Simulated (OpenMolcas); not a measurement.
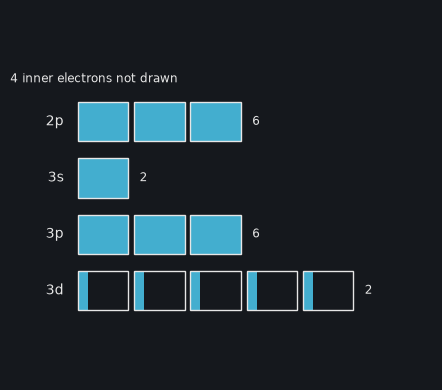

Figure 1. The outer shells of the leading configuration of the lowest level: a box for each of the 2l + 1 orbitals, shaded by the share of the shell that is filled, with the electron count at the right.

## Multiconfigurational calculation for Ti²⁺

- system: Ti²⁺, among 6 point charges of −1.76 e at 1.8 Å, octahedron (Oh), whose field is part of the energies.
- method: state-averaged SS-CASPT2, IPEA shift 0.25, imaginary shift 0.1 hartree, closed shells 3s 3p correlated, active space 2 electrons in the shell 3d, basis ANO-RCC-VDZP, DKH2 scalar Hamiltonian, spin-orbit coupling by RASSI with atomic mean-field integrals (OpenMolcas)

### The input
```
&GATEWAY
Coord
1

Ti 0.0 0.0 0.0
Basis=ANO-RCC-VDZP
Group=XYZ
NoMove
AngMom=0.0 0.0 0.0
AMFI
XField
3 Angstrom 0
1.800000 0.000000 0.000000 -1.760000
0.000000 1.800000 0.000000 -1.760000
0.000000 0.000000 1.800000 -1.760000
&SEWARD
&RASSCF
FileOrb=start.orb
Symmetry=1
Spin=3
nActEl=2 0 0
Inactive=3 6
Ras2=5 0
CIRoot=10 10 1
SDav=10
CIMx=300
Iter=120 100
PrWF=0.3
OrbListing=Nothing
MaxOrb=0
>>> COPY $Project.JobIph JOB001
&RASSCF
FileOrb=start.orb
Symmetry=1
Spin=1
nActEl=2 0 0
Inactive=3 6
Ras2=5 0
CIRoot=15 15 1
SDav=15
CIMx=300
Iter=120 100
PrWF=0.3
OrbListing=Nothing
MaxOrb=0
>>> COPY $Project.JobIph JOB002
&RASSI
NrOfJobIphs=2 10 15
1 2 3 4 5 6 7 8 9 10
1 2 3 4 5 6 7 8 9 10 11 12 13 14 15
IphNames
JOB001
JOB002
EJob
SpinOrbit
DIPRint=1.0
SOCoupling=1000.0
Subsets=2
Property=9
'ANGMOM' 1 'ANGMOM' 2 'ANGMOM' 3 'MLTPL  1' 1 'MLTPL  1' 2 'MLTPL  1' 3
'AMFI' 1 'AMFI' 2 'AMFI' 3
SOProperty=3
'ANGMOM' 1 'ANGMOM' 2 'ANGMOM' 3
>>> COPY JOB001 $Project.JobIph
&CASPT2
Multistate=10 1 2 3 4 5 6 7 8 9 10
NoMult
Frozen=2 3
IPEA=0.25
Imaginary=0.1
MaxIter=60
WThr=0.0 0.3 0.05
PrWF=0.5
NoMix
>>> COPY JOB002 $Project.JobIph
&CASPT2
Multistate=15 1 2 3 4 5 6 7 8 9 10 11 12 13 14 15
NoMult
Frozen=2 3
IPEA=0.25
Imaginary=0.1
MaxIter=60
WThr=0.0 0.3 0.05
PrWF=0.5
NoMix
```

The file start.orb holds starting orbitals from an earlier step. A driver script formed the levels outside the program, from RASSI's spin-orbit matrix and the CASPT2 energies (for multi-state variants, the effective Hamiltonian), averaged over the components of each term or state. The log and the time are those of the CASPT2 step.

Run as:
```bash
OMP_NUM_THREADS=1 MOLCAS_MEM=1689 MOLCAS_PROJECT=a pymolcas a.inp > a.log  # once for each step of the input, in one work folder
```

### The program's output (extracts)
```
--- CASPT2 ---
Orbital specifications:
      -----------------------

      Symmetry species                           1   2
                                                ag  au
      Frozen orbitals                            2   3
      Inactive orbitals                          1   3
      Active orbitals                            5   0
      Secondary orbitals                         7  13
      Deleted orbitals                           0   0
      Number of basis functions                 15  19
Type of calculation                        SS-CASPT2
      Fock operator                              state-specific
      IPEA shift                                 0.25
      Real shift                                 0.00
      Imaginary shift                            0.10
      The input orbitals will be transformed to quasi-canonical
Reference energy:        -858.3699491765
      E2 (Non-variational):      -0.2449534638
      Shift correction:          -0.0002879177
      E2 (Variational):          -0.2452413815
      Total energy:            -858.6151905580
      Residual norm:              0.0000002769
      Reference weight:           0.94489
      Contributions to the CASPT2 correlation energy
      Active & Virtual Only:         -0.0111790040
      One Inactive Excited:          -0.0745648069
      Two Inactive Excited:          -0.1592096529
Reference energy:        -858.3699491765
      E2 (Non-variational):      -0.2444842970
      Shift correction:          -0.0002822446
      E2 (Variational):          -0.2447665417
      Total energy:            -858.6147157181
      Residual norm:              0.0000002916
      Reference weight:           0.94513
      Contributions to the CASPT2 correlation energy
      Active & Virtual Only:         -0.0111551434
      One Inactive Excited:          -0.0741473793
      Two Inactive Excited:          -0.1591817743
::    CASPT2 Root  1     Total energy:   -858.61519056
::    CASPT2 Root  2     Total energy:   -858.61471572
::    CASPT2 Root  3     Total energy:   -858.61471571
::    CASPT2 Root  4     Total energy:   -858.53139394
::    CASPT2 Root  5     Total energy:   -858.53139408
::    CASPT2 Root  6     Total energy:   -858.53126402
::    CASPT2 Root  7     Total energy:   -858.49586805
::    CASPT2 Root  8     Total energy:   -858.49586456
::    CASPT2 Root  9     Total energy:   -858.49568374
::    CASPT2 Root 10     Total energy:   -858.42973994
--- CASPT2 ---
Orbital specifications:
      -----------------------

      Symmetry species                           1   2
                                                ag  au
      Frozen orbitals                            2   3
      Inactive orbitals                          1   3
      Active orbitals                            5   0
      Secondary orbitals                         7  13
      Deleted orbitals                           0   0
      Number of basis functions                 15  19
Type of calculation                        SS-CASPT2
      Fock operator                              state-specific
      IPEA shift                                 0.25
      Real shift                                 0.00
      Imaginary shift                            0.10
      The input orbitals will be transformed to quasi-canonical
Reference energy:        -858.3268263611
      E2 (Non-variational):      -0.2531214017
      Shift correction:          -0.0005248182
      E2 (Variational):          -0.2536462199
      Total energy:            -858.5804725810
      Residual norm:              0.0000001149
      Reference weight:           0.93808
      Contributions to the CASPT2 correlation energy
      Active & Virtual Only:         -0.0170983309
      One Inactive Excited:          -0.0743488891
      Two Inactive Excited:          -0.1616741818
Reference energy:        -858.3268263375
      E2 (Non-variational):      -0.2532217145
      Shift correction:          -0.0005668967
      E2 (Variational):          -0.2537886112
      Total energy:            -858.5806149487
      Residual norm:              0.0000001954
      Reference weight:           0.93763
      Contributions to the CASPT2 correlation energy
      Active & Virtual Only:         -0.0172844952
      One Inactive Excited:          -0.0742430858
      Two Inactive Excited:          -0.1616941334
::    CASPT2 Root  1     Total energy:   -858.58047258
::    CASPT2 Root  2     Total energy:   -858.58061495
::    CASPT2 Root  3     Total energy:   -858.58062489
::    CASPT2 Root  4     Total energy:   -858.57830904
::    CASPT2 Root  5     Total energy:   -858.57824378
::    CASPT2 Root  6     Total energy:   -858.54017543
::    CASPT2 Root  7     Total energy:   -858.48850677
::    CASPT2 Root  8     Total energy:   -858.48856431
::    CASPT2 Root  9     Total energy:   -858.48855226
::    CASPT2 Root 10     Total energy:   -858.47719334
::    CASPT2 Root 11     Total energy:   -858.47629632
::    CASPT2 Root 12     Total energy:   -858.47715365
::    CASPT2 Root 13     Total energy:   -858.37665880
::    CASPT2 Root 14     Total energy:   -858.37661720
::    CASPT2 Root 15     Total energy:   -858.32027236
```

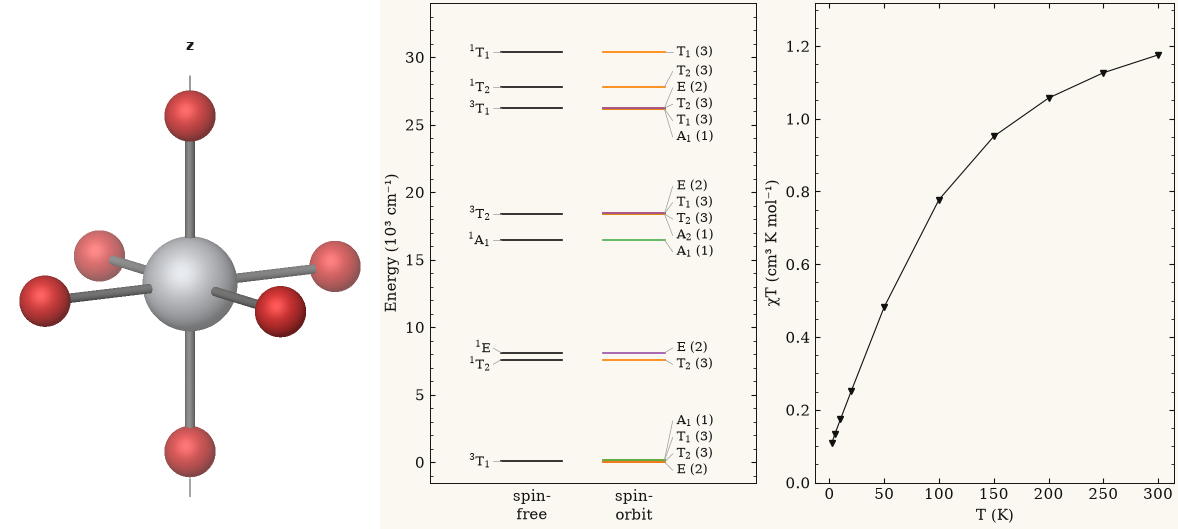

Figure 2. Ti²⁺ (3d²) among 6 point charges of −1.76 e at 1.8 Å, arranged as: octahedron (Oh), with its levels and susceptibility. Labels give the representation in O, Td, D4 or D3 as the site allows (double group for half-integer spin) where it could be assigned and, in brackets, the degeneracy; spin-free states, where drawn, share the zero of the spin-orbit levels. Powder susceptibility by Van Vleck's formula. The ground level is E, doubly degenerate, 100 % from states of spin multiplicity 3. Its principal g values are all close to zero. The next level lies at 1.0 cm⁻¹ (T₂). The lowest spin-free state is ³T₁, from the free-ion F term; of the same spin there follow at 18,300 cm⁻¹ (³T₂) and 26,100 cm⁻¹ (³T₁) above it. χT is 0.107 cm³ K mol⁻¹ at 2 K and 1.18 at 300 K, an effective moment of 3.07 μB.

### Key numbers

| quantity | value |
| --- | --- |
| outcome | converged |
| energy of the lowest spin-free term | −858.61487 hartree |
| energy of the lowest spin-orbit level | −858.61515 hartree |
| CASPT2 correlation energy | −0.2449 hartree |
| largest spread among components of a term | 196.9 cm⁻¹ |
| lowest reference weight | 0.935 |
| hardware | 1 thread of Arm Neoverse V2, 24 GiB of memory available, shared host |
| wall time | 1.4 s |

### Notes

The components of ¹T1, which symmetry makes degenerate, are split by 197 cm⁻¹ in CASPT2, and those of 1 more by over 50 cm⁻¹. This is an artefact; the levels of such states rest on averages and are uncertain by about as much. To bear in mind: point charges lack covalency, field too small at true ligand charges.
